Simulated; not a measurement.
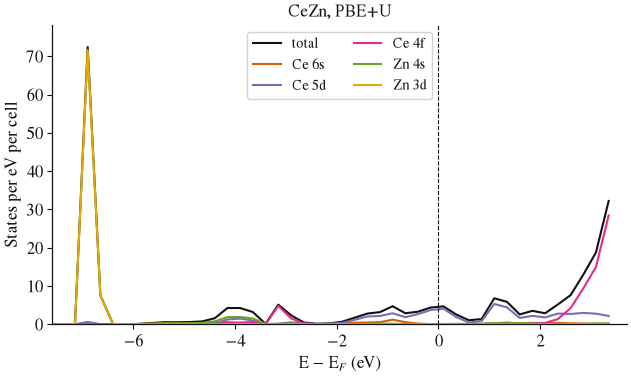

Density of states. Energies are counted from the Fermi level. The partial curves are projected on Löwdin-orthogonalised atomic shells.

The material is CeZn, space group Pm-3m (No. 221), 4 atoms in the cell.

Method: DFT with PBE, PAW plane waves, Ueff = 5.8 eV on Ce f, spin-polarised, 6×3×6 k mesh, 420 eV cutoff.

What is the density of states at the Fermi level?

It is a metal. The density of states at the Fermi level is about 4.5 per eV and cell (mean within 0.25 eV), or 1.1 per atom.

Where is the tallest peak in the window, and which states make it?

The tallest peak in the window is at −6.9 eV; by projected weight it is Zn 3d almost alone.

Which states dominate at the Fermi level?

By projected weight, the states within 0.3 eV of the Fermi level are Ce 5d almost alone.

The run may have settled in a state above the lowest, so this need not be the ground state.

Run time: the run behind this (4 atoms in its input) took 25 s on one thread (processor not recorded). The program was a development build.
